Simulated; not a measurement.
# Ge2H4 (triplet): geometry optimisation

Aim: relax a generated start of Ge2H4 (triplet) and see which bonds hold.

Method: UKS PBE0/def2-TZVP; program: unnamed code, Gaussian basis.

## Step 1: Where the work starts

6 atoms, charge 0, spin multiplicity 3.

Atoms are counted from 1 here; the program's logs count them from 0.

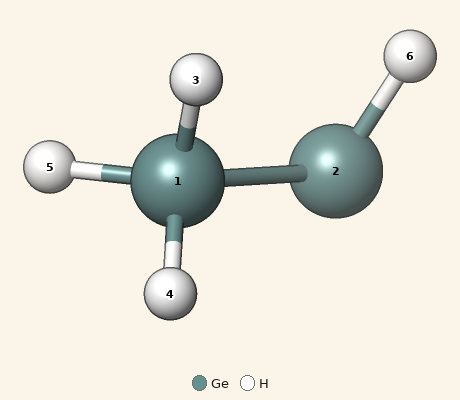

As it starts; germanium teal, hydrogen white; atoms are numbered from 1 in the order of the file.

Geometry (Å):

```xyz
6

Ge   -1.1821    0.0264   -0.0052
Ge    1.2339   -0.0508    0.0061
H    -1.5982    1.4834   -0.0029
H    -1.9008   -0.6057    1.1816
H    -1.9003   -0.5964   -1.1991
H     1.6692    1.4771   -0.0452
```

The start was built by rule and, where that kept it together, relaxed with GFN2-xTB. Sticks and bond lists go by distance. No spin-orbit coupling is included. 

## Step 2: The run

in.yaml

```yaml
crystal:
  periodic: [false, false, false]
  atoms:
    - {symbol: Ge, position_ang: [-1.182134, 0.026421, -0.005184]}
    - {symbol: Ge, position_ang: [1.233893, -0.050821, 0.006093]}
    - {symbol: H, position_ang: [-1.598229, 1.483407, -0.002857]}
    - {symbol: H, position_ang: [-1.900765, -0.605702, 1.181616]}
    - {symbol: H, position_ang: [-1.900272, -0.596391, -1.199097]}
    - {symbol: H, position_ang: [1.669160, 1.477130, -0.045174]}
basis:
  gaussian: {orbitals: def2-TZVP}
magnetization: {spin_polarized: true, initial_magnetization: 2}
hamiltonian: {xc: pbe0}
relax: {f_tol: 0.004, max_steps: 80}
```

Command:

```
$ dft run in.yaml --threads 1 --pin off --events-out ev --progress --plain --max-ram 2176MiB
```

Output:

```text
Functional definition: PBE0
  name "PBE0"
  cite "Adamo & Barone, J. Chem. Phys. 110, 6158 (1999) doi:10.1063/1.478522"
  cite "Perdew, Burke & Ernzerhof, Phys. Rev. Lett. 77, 3865 (1996) doi:10.1103/PhysRevLett.77.3865"
  parent pbe
  parameter a = 0.25
  parameter kappa = 0.804
  parameter beta = 0.06672455060314922
  exchange = (1 - a)*pbe_x(kappa = kappa, mu = beta*pi^2/3) + a*exact_x
  correlation = pbe_c(beta = beta)
894 factors; integrals over basis functions are off by at most 3.7e-4 eV
mean field evaluation 1: about -113084.3491 eV, gradient 1.5e1 eV
mean field evaluation 2: about -113084.6066 eV, gradient 1.4e1 eV
mean field evaluation 4: about -113085.0890 eV, gradient 7.1e-1 eV
mean field evaluation 8: about -113085.1043 eV, gradient 3.0e-2 eV
mean field evaluation 16: about -113085.1043 eV, gradient 4.0e-5 eV
mean field -113085.10433966 eV, -4155.8009326457 hartree, gradient 4.0e-5 eV, S^2 2.003616; 0 other end points of the search recorded, 0 dependent functions left out
the calculation of the forces begins
reference -113085.10436847 eV, -4155.8009337046 hartree; 35, 33 occupied and 85, 87 virtual orbitals, 894 factors
relax step   1: F+E_penalty+E_count = -113085.10433966 eV  Δ(F+E_penalty+E_count) = +0.000e0 eV  max|allowed force component| = 8.562e-1 eV/Å  Δτ_max = 0.0000 Å  (30 SCF iters, accepted)
these checks for a lower state are left out or cut short: starts, cluster_reference, orbital_swaps, neighbouring_geometries, increment
894 factors; integrals over basis functions are off by at most 4.0e-4 eV
mean field -113085.21459078 eV, -4155.8049842996 hartree, gradient 1.6e-5 eV, S^2 2.003709; 0 other end points of the search recorded, 0 dependent functions left out
the calculation of the forces begins
reference -113085.21462026 eV, -4155.8049853829 hartree; 35, 33 occupied and 85, 87 virtual orbitals, 894 factors
relax step   2: F+E_penalty+E_count = -113085.21459078 eV  Δ(F+E_penalty+E_count) = -1.103e-1 eV  max|allowed force component| = 4.598e-1 eV/Å  Δτ_max = 0.1948 Å  (33 SCF iters, accepted)
these checks for a lower state are left out or cut short: starts, cluster_reference, orbital_swaps, neighbouring_geometries, increment
894 factors; integrals over basis functions are off by at most 3.9e-4 eV
mean field evaluation 32: about -113085.2575 eV, gradient 1.3e-5 eV
mean field -113085.25752349 eV, -4155.8065620477 hartree, gradient 1.3e-5 eV, S^2 2.003764; 0 other end points of the search recorded, 0 dependent functions left out
the calculation of the forces begins
reference -113085.25755290 eV, -4155.8065631283 hartree; 35, 33 occupied and 85, 87 virtual orbitals, 894 factors
relax step   3: F+E_penalty+E_count = -113085.25752349 eV  Δ(F+E_penalty+E_count) = -4.293e-2 eV  max|allowed force component| = 1.941e-1 eV/Å  Δτ_max = 0.0762 Å  (34 SCF iters, accepted)
these checks for a lower state are left out or cut short: starts, cluster_reference, orbital_swaps, neighbouring_geometries, increment
894 factors; integrals over basis functions are off by at most 3.7e-4 eV
mean field -113085.27113428 eV, -4155.8070622348 hartree, gradient 1.4e-5 eV, S^2 2.003917; 0 other end points of the search recorded, 0 dependent functions left out
the calculation of the forces begins
reference -113085.27116396 eV, -4155.8070633258 hartree; 35, 33 occupied and 85, 87 virtual orbitals, 894 factors
relax step   4: F+E_penalty+E_count = -113085.27113428 eV  Δ(F+E_penalty+E_count) = -1.361e-2 eV  max|allowed force component| = 4.289e-2 eV/Å  Δτ_max = 0.1109 Å  (32 SCF iters, accepted)
these checks for a lower state are left out or cut short: starts, cluster_reference, orbital_swaps, neighbouring_geometries, increment
894 factors; integrals over basis functions are off by at most 3.7e-4 eV
mean field -113085.27199634 eV, -4155.8070939151 hartree, gradient 1.3e-5 eV, S^2 2.003971; 0 other end points of the search recorded, 0 dependent functions left out
the calculation of the forces begins
reference -113085.27202607 eV, -4155.8070950076 hartree; 35, 33 occupied and 85, 87 virtual orbitals, 894 factors
relax step   5: F+E_penalty+E_count = -113085.27199634 eV  Δ(F+E_penalty+E_count) = -8.621e-4 eV  max|allowed force component| = 3.669e-2 eV/Å  Δτ_max = 0.0243 Å  (35 SCF iters, accepted)
these checks for a lower state are left out or cut short: starts, cluster_reference, orbital_swaps, neighbouring_geometries, increment
894 factors; integrals over basis functions are off by at most 3.6e-4 eV
mean field -113085.27224909 eV, -4155.8071032036 hartree, gradient 1.3e-5 eV, S^2 2.003970; 0 other end points of the search recorded, 0 dependent functions left out
the calculation of the forces begins
reference -113085.27227880 eV, -4155.8071042954 hartree; 35, 33 occupied and 85, 87 virtual orbitals, 894 factors
relax step   6: F+E_penalty+E_count = -113085.27224909 eV  Δ(F+E_penalty+E_count) = -2.528e-4 eV  max|allowed force component| = 3.338e-3 eV/Å  Δτ_max = 0.0318 Å  (35 SCF iters, accepted)
these checks for a lower state are left out or cut short: starts, cluster_reference, orbital_swaps, neighbouring_geometries, increment
894 factors; integrals over basis functions are off by at most 3.6e-4 eV
mean field -113085.27227021 eV, -4155.8071039797 hartree, gradient 1.3e-5 eV, S^2 2.003974; 0 other end points of the search recorded, 0 dependent functions left out
the calculation of the forces begins
reference -113085.27229992 eV, -4155.8071050715 hartree; 35, 33 occupied and 85, 87 virtual orbitals, 894 factors
relax step   7: F+E_penalty+E_count = -113085.27227021 eV  Δ(F+E_penalty+E_count) = -2.112e-5 eV  max|allowed force component| = 5.247e-3 eV/Å  Δτ_max = 0.0036 Å  (27 SCF iters, accepted)
these checks for a lower state are left out or cut short: starts, cluster_reference, orbital_swaps, neighbouring_geometries, increment
894 factors; integrals over basis functions are off by at most 3.6e-4 eV
mean field evaluation 64: about -113085.2532 eV, gradient 9.0e-3 eV
mean field -113085.25316162 eV, -4155.8064017519 hartree, gradient 3.5e-5 eV, S^2 2.003863; 0 other end points of the search recorded, 0 dependent functions left out
the calculation of the forces begins
reference -113085.25319102 eV, -4155.8064028324 hartree; 35, 33 occupied and 85, 87 virtual orbitals, 894 factors
relax step   8: F+E_penalty+E_count = -113085.25316162 eV  Δ(F+E_penalty+E_count) = +1.911e-2 eV  max|allowed force component| = 6.272e-1 eV/Å  Δτ_max = 0.1953 Å  (31 SCF iters, rejected (line search))
these checks for a lower state are left out or cut short: starts, cluster_reference, orbital_swaps, neighbouring_geometries, increment
894 factors; integrals over basis functions are off by at most 3.6e-4 eV
mean field -113085.27303461 eV, -4155.8071320707 hartree, gradient 1.2e-5 eV, S^2 2.003982; 0 other end points of the search recorded, 0 dependent functions left out
the calculation of the forces begins
reference -113085.27306414 eV, -4155.8071331560 hartree; 35, 33 occupied and 85, 87 virtual orbitals, 894 factors
relax step   9: F+E_penalty+E_count = -113085.27303461 eV  Δ(F+E_penalty+E_count) = -7.644e-4 eV  max|allowed force component| = 6.312e-3 eV/Å  Δτ_max = 0.0643 Å  (31 SCF iters, accepted)
these checks for a lower state are left out or cut short: starts, cluster_reference, orbital_swaps, neighbouring_geometries, increment
894 factors; integrals over basis functions are off by at most 3.6e-4 eV
mean field -113085.27341093 eV, -4155.8071459003 hartree, gradient 1.3e-5 eV, S^2 2.003982; 0 other end points of the search recorded, 0 dependent functions left out
the calculation of the forces begins
reference -113085.27344038 eV, -4155.8071469824 hartree; 35, 33 occupied and 85, 87 virtual orbitals, 894 factors
relax step  10: F+E_penalty+E_count = -113085.27341093 eV  Δ(F+E_penalty+E_count) = -3.763e-4 eV  max|allowed force component| = 4.076e-2 eV/Å  Δτ_max = 0.0294 Å  (35 SCF iters, accepted)
these checks for a lower state are left out or cut short: starts, cluster_reference, orbital_swaps, neighbouring_geometries, increment
894 factors; integrals over basis functions are off by at most 3.6e-4 eV
mean field -113085.27171228 eV, -4155.8070834761 hartree, gradient 1.4e-5 eV, S^2 2.003946; 0 other end points of the search recorded, 0 dependent functions left out
the calculation of the forces begins
reference -113085.27174162 eV, -4155.8070845544 hartree; 35, 33 occupied and 85, 87 virtual orbitals, 894 factors
relax step  11: F+E_penalty+E_count = -113085.27171228 eV  Δ(F+E_penalty+E_count) = +1.699e-3 eV  max|allowed force component| = 2.736e-1 eV/Å  Δτ_max = 0.0867 Å  (31 SCF iters, rejected (line search))
these checks for a lower state are left out or cut short: starts, cluster_reference, orbital_swaps, neighbouring_geometries, increment
894 factors; integrals over basis functions are off by at most 3.6e-4 eV
mean field -113085.27433071 eV, -4155.8071797017 hartree, gradient 1.0e-5 eV, S^2 2.003993; 0 other end points of the search recorded, 0 dependent functions left out
the calculation of the forces begins
reference -113085.27436006 eV, -4155.8071807803 hartree; 35, 33 occupied and 85, 87 virtual orbitals, 894 factors
relax step  12: F+E_penalty+E_count = -113085.27433071 eV  Δ(F+E_penalty+E_count) = -9.198e-4 eV  max|allowed force component| = 3.071e-2 eV/Å  Δτ_max = 0.0432 Å  (33 SCF iters, accepted)
these checks for a lower state are left out or cut short: starts, cluster_reference, orbital_swaps, neighbouring_geometries, increment
894 factors; integrals over basis functions are off by at most 3.6e-4 eV
mean field evaluation 96: about -113085.2636 eV, gradient 5.4e-2 eV
mean field -113085.27532806 eV, -4155.8072163536 hartree, gradient 1.1e-5 eV, S^2 2.003988; 0 other end points of the search recorded, 0 dependent functions left out
the calculation of the forces begins
reference -113085.27535741 eV, -4155.8072174321 hartree; 35, 33 occupied and 85, 87 virtual orbitals, 894 factors
relax step  13: F+E_penalty+E_count = -113085.27532806 eV  Δ(F+E_penalty+E_count) = -9.974e-4 eV  max|allowed force component| = 1.181e-1 eV/Å  Δτ_max = 0.0731 Å  (31 SCF iters, accepted)
these checks for a lower state are left out or cut short: starts, cluster_reference, orbital_swaps, neighbouring_geometries, increment
894 factors; integrals over basis functions are off by at most 3.6e-4 eV
mean field -113085.27560154 eV, -4155.8072264035 hartree, gradient 1.2e-5 eV, S^2 2.004022; 0 other end points of the search recorded, 0 dependent functions left out
the calculation of the forces begins
reference -113085.27563090 eV, -4155.8072274826 hartree; 35, 33 occupied and 85, 87 virtual orbitals, 894 factors
relax step  14: F+E_penalty+E_count = -113085.27560154 eV  Δ(F+E_penalty+E_count) = -2.735e-4 eV  max|allowed force component| = 1.150e-1 eV/Å  Δτ_max = 0.0377 Å  (35 SCF iters, accepted)
these checks for a lower state are left out or cut short: starts, cluster_reference, orbital_swaps, neighbouring_geometries, increment
894 factors; integrals over basis functions are off by at most 3.5e-4 eV
mean field -113085.27839066 eV, -4155.8073289020 hartree, gradient 1.2e-5 eV, S^2 2.004043; 0 other end points of the search recorded, 0 dependent functions left out
the calculation of the forces begins
reference -113085.27841995 eV, -4155.8073299782 hartree; 35, 33 occupied and 85, 87 virtual orbitals, 894 factors
relax step  15: F+E_penalty+E_count = -113085.27839066 eV  Δ(F+E_penalty+E_count) = -2.789e-3 eV  max|allowed force component| = 9.661e-3 eV/Å  Δτ_max = 0.0794 Å  (31 SCF iters, accepted)
these checks for a lower state are left out or cut short: starts, cluster_reference, orbital_swaps, neighbouring_geometries, increment
894 factors; integrals over basis functions are off by at most 3.5e-4 eV
mean field -113085.27570492 eV, -4155.8072302027 hartree, gradient 1.2e-5 eV, S^2 2.004122; 0 other end points of the search recorded, 0 dependent functions left out
the calculation of the forces begins
reference -113085.27573419 eV, -4155.8072312784 hartree; 35, 33 occupied and 85, 87 virtual orbitals, 894 factors
relax step  16: F+E_penalty+E_count = -113085.27570492 eV  Δ(F+E_penalty+E_count) = +2.686e-3 eV  max|allowed force component| = 2.335e-1 eV/Å  Δτ_max = 0.0228 Å  (35 SCF iters, rejected (line search))
these checks for a lower state are left out or cut short: starts, cluster_reference, orbital_swaps, neighbouring_geometries, increment
894 factors; integrals over basis functions are off by at most 3.5e-4 eV
mean field evaluation 128: about -113085.2786 eV, gradient 2.1e-5 eV
mean field -113085.27861082 eV, -4155.8073369927 hartree, gradient 2.1e-5 eV, S^2 2.004046; 0 other end points of the search recorded, 0 dependent functions left out
the calculation of the forces begins
reference -113085.27864011 eV, -4155.8073380692 hartree; 35, 33 occupied and 85, 87 virtual orbitals, 894 factors
relax step  17: F+E_penalty+E_count = -113085.27861082 eV  Δ(F+E_penalty+E_count) = -2.202e-4 eV  max|allowed force component| = 6.168e-3 eV/Å  Δτ_max = 0.0111 Å  (26 SCF iters, accepted)
these checks for a lower state are left out or cut short: starts, cluster_reference, orbital_swaps, neighbouring_geometries, increment
894 factors; integrals over basis functions are off by at most 3.5e-4 eV
mean field -113085.27918659 eV, -4155.8073581519 hartree, gradient 1.5e-5 eV, S^2 2.004036; 0 other end points of the search recorded, 0 dependent functions left out
the calculation of the forces begins
reference -113085.27921584 eV, -4155.8073592268 hartree; 35, 33 occupied and 85, 87 virtual orbitals, 894 factors
relax step  18: F+E_penalty+E_count = -113085.27918659 eV  Δ(F+E_penalty+E_count) = -5.758e-4 eV  max|allowed force component| = 9.352e-2 eV/Å  Δτ_max = 0.0976 Å  (31 SCF iters, accepted)
these checks for a lower state are left out or cut short: starts, cluster_reference, orbital_swaps, neighbouring_geometries, increment
894 factors; integrals over basis functions are off by at most 3.5e-4 eV
mean field -113085.27973152 eV, -4155.8073781777 hartree, gradient 1.7e-5 eV, S^2 2.004059; 0 other end points of the search recorded, 0 dependent functions left out
the calculation of the forces begins
reference -113085.27976079 eV, -4155.8073792534 hartree; 35, 33 occupied and 85, 87 virtual orbitals, 894 factors
relax step  19: F+E_penalty+E_count = -113085.27973152 eV  Δ(F+E_penalty+E_count) = -5.449e-4 eV  max|allowed force component| = 2.711e-2 eV/Å  Δτ_max = 0.0147 Å  (27 SCF iters, accepted)
these checks for a lower state are left out or cut short: starts, cluster_reference, orbital_swaps, neighbouring_geometries, increment
894 factors; integrals over basis functions are off by at most 3.5e-4 eV
mean field -113085.28006442 eV, -4155.8073904115 hartree, gradient 1.2e-5 eV, S^2 2.004061; 0 other end points of the search recorded, 0 dependent functions left out
the calculation of the forces begins
reference -113085.28009367 eV, -4155.8073914866 hartree; 35, 33 occupied and 85, 87 virtual orbitals, 894 factors
relax step  20: F+E_penalty+E_count = -113085.28006442 eV  Δ(F+E_penalty+E_count) = -3.329e-4 eV  max|allowed force component| = 2.149e-3 eV/Å  Δτ_max = 0.0268 Å  (35 SCF iters, accepted)
these checks for a lower state are left out or cut short: starts, cluster_reference, orbital_swaps, neighbouring_geometries, increment
894 factors; integrals over basis functions are off by at most 3.4e-4 eV
mean field -113085.28013754 eV, -4155.8073930987 hartree, gradient 9.9e-6 eV, S^2 2.004055; 0 other end points of the search recorded, 0 dependent functions left out
the calculation of the forces begins
reference -113085.28016680 eV, -4155.8073941740 hartree; 35, 33 occupied and 85, 87 virtual orbitals, 894 factors
relax step  21: F+E_penalty+E_count = -113085.28013754 eV  Δ(F+E_penalty+E_count) = -7.312e-5 eV  max|allowed force component| = 3.521e-2 eV/Å  Δτ_max = 0.0512 Å  (33 SCF iters, accepted)
these checks for a lower state are left out or cut short: starts, cluster_reference, orbital_swaps, neighbouring_geometries, increment
894 factors; integrals over basis functions are off by at most 3.4e-4 eV
mean field evaluation 160: about -113085.2802 eV, gradient 1.1e-5 eV
mean field -113085.28022217 eV, -4155.8073962087 hartree, gradient 1.2e-5 eV, S^2 2.004061; 0 other end points of the search recorded, 0 dependent functions left out
the calculation of the forces begins
reference -113085.28025143 eV, -4155.8073972841 hartree; 35, 33 occupied and 85, 87 virtual orbitals, 894 factors
relax step  22: F+E_penalty+E_count = -113085.28022217 eV  Δ(F+E_penalty+E_count) = -8.463e-5 eV  max|allowed force component| = 7.700e-3 eV/Å  Δτ_max = 0.0075 Å  (27 SCF iters, accepted)
these checks for a lower state are left out or cut short: starts, cluster_reference, orbital_swaps, neighbouring_geometries, increment
894 factors; integrals over basis functions are off by at most 3.4e-4 eV
mean field -113085.28023761 eV, -4155.8073967762 hartree, gradient 1.5e-5 eV, S^2 2.004063; 0 other end points of the search recorded, 0 dependent functions left out
the calculation of the forces begins
reference -113085.28026688 eV, -4155.8073978517 hartree; 35, 33 occupied and 85, 87 virtual orbitals, 894 factors
relax step  23: F+E_penalty+E_count = -113085.28023761 eV  Δ(F+E_penalty+E_count) = -1.544e-5 eV  max|allowed force component| = 3.860e-4 eV/Å  Δτ_max = 0.0035 Å  (26 SCF iters, accepted)
these checks for a lower state are left out or cut short: starts, cluster_reference, orbital_swaps, neighbouring_geometries, increment
894 factors; integrals over basis functions are off by at most 3.4e-4 eV
mean field -113085.28024038 eV, -4155.8073968779 hartree, gradient 6.3e-6 eV, S^2 2.004063; 0 other end points of the search recorded, 0 dependent functions left out
the calculation of the forces begins
reference -113085.28026964 eV, -4155.8073979533 hartree; 35, 33 occupied and 85, 87 virtual orbitals, 894 factors
relax step  24: F+E_penalty+E_count = -113085.28024038 eV  Δ(F+E_penalty+E_count) = -2.766e-6 eV  max|allowed force component| = 9.683e-4 eV/Å  Δτ_max = 0.0057 Å  (26 SCF iters, accepted)
894 factors; integrals over basis functions are off by at most 3.4e-4 eV
mean field -113085.28024038 eV, -4155.8073968779 hartree, gradient 6.3e-6 eV, S^2 2.004063; 1 other end points of the search recorded, 0 dependent functions left out
the calculation of the forces begins
reference -113085.28026964 eV, -4155.8073979533 hartree; 35, 33 occupied and 85, 87 virtual orbitals, 894 factors
Total energy: -113085.28026964 eV, -4155.8073979533 hartree
Atom 0 at    -1.309981     0.118194     0.047919 Å, force    -0.000033    -0.000021     0.000353 eV/Å
Atom 1 at     1.078260     0.277200     0.425777 Å, force    -0.000968     0.000019     0.000054 eV/Å
Atom 2 at    -1.969055     1.506857     0.135500 Å, force     0.000358    -0.000018    -0.000066 eV/Å
Atom 3 at    -1.877897    -0.790193     1.146690 Å, force    -0.000250    -0.000328     0.000237 eV/Å
Atom 4 at    -1.603547    -0.497317    -1.332420 Å, force     0.000089     0.000020    -0.000198 eV/Å
Atom 5 at     2.003873     1.119303    -0.488069 Å, force     0.000804     0.000327    -0.000380 eV/Å
Dipole moment:    -0.094889    -0.008275    -0.012382 e Å
```

Run time: 3.3 min. Hardware: 1 thread of AMD EPYC 7R43, shared host; peak memory 0.34 GiB.

Energy and force along the way: (the energy doesn't fall at every step)

```tsv
step	energy from step 1 (eV)	largest force component (eV/Å)
1	0.0000	0.8562
2	-0.1103	0.4598
3	-0.1532	0.1941
4	-0.1668	0.0429
5	-0.1677	0.0367
6	-0.1679	0.0033
7	-0.1679	0.0052
8	-0.1488	0.6272
9	-0.1687	0.0063
10	-0.1691	0.0408
11	-0.1674	0.2736
12	-0.1700	0.0307
13	-0.1710	0.1181
14	-0.1713	0.1150
15	-0.1741	0.0097
16	-0.1714	0.2335
17	-0.1743	0.0062
18	-0.1748	0.0935
19	-0.1754	0.0271
20	-0.1757	0.0021
21	-0.1758	0.0352
22	-0.1759	0.0077
23	-0.1759	0.0004
24	-0.1759	0.0010
```

The force was under the threshold of 0.004 eV/Å already at step 6, but the program went on to step 24.

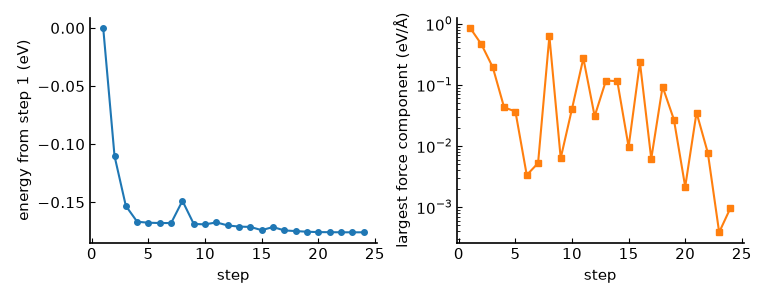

Energy and largest force along the relaxation.

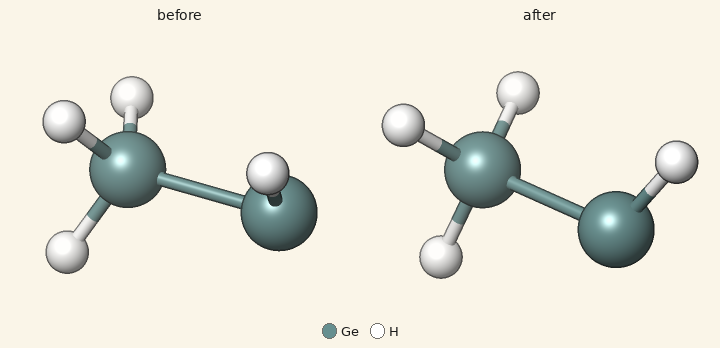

The geometry before (left) and after (right).

Bonds that changed most:

```tsv
bond	before (Å)	after (Å)	change (Å)
Ge2–H6	1.590	1.550	-0.040
Ge1–H3	1.515	1.540	+0.024
Ge1–H5	1.526	1.540	+0.013
Ge1–H4	1.525	1.535	+0.010
Ge1–Ge2	2.417	2.423	+0.006
```

Mulliken charges at the end point, from the report:

```tsv
atom	value (e)
Ge1	-0.02
Ge2	-0.10
H3	0.03
H4	0.03
H5	0.03
H6	0.04
```

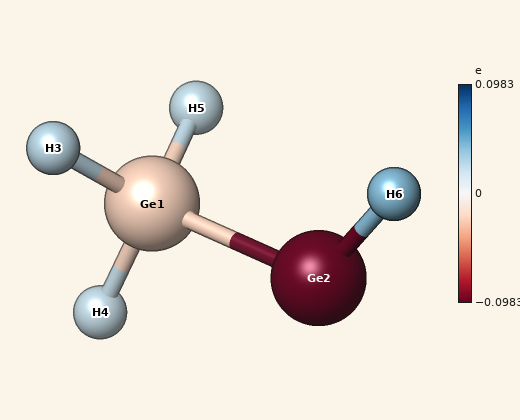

Mulliken charges at the end point, from the report, as colours on the atoms.

At the end: Bond lengths: Ge1–Ge2 2.423 Å, Ge1–H3 1.540 Å, Ge1–H4 1.535 Å, Ge1–H5 1.540 Å, Ge2–H6 1.550 Å. Angles: Ge2–Ge1–H3 110.7°, Ge2–Ge1–H4 107.0°, Ge2–Ge1–H5 110.7°, H3–Ge1–H4 109.6°, H3–Ge1–H5 109.3°, H4–Ge1–H5 109.6°, Ge1–Ge2–H6 122.2°.

## Step 3: Summary of results

```
                  quantity            value
                     steps               24
             energy gained         0.176 eV
shift from the start (rms)          0.424 Å
              total energy  -113085.2803 eV
             dipole moment           0.46 D
                      ⟨S²⟩            2.004
```

The bonds of the start are those of the end. Ge2–H6 went from 1.590 to 1.550 Å. No vibrations were run, so this is a stationary point, not a proven minimum, and this spin need not be the ground state's.
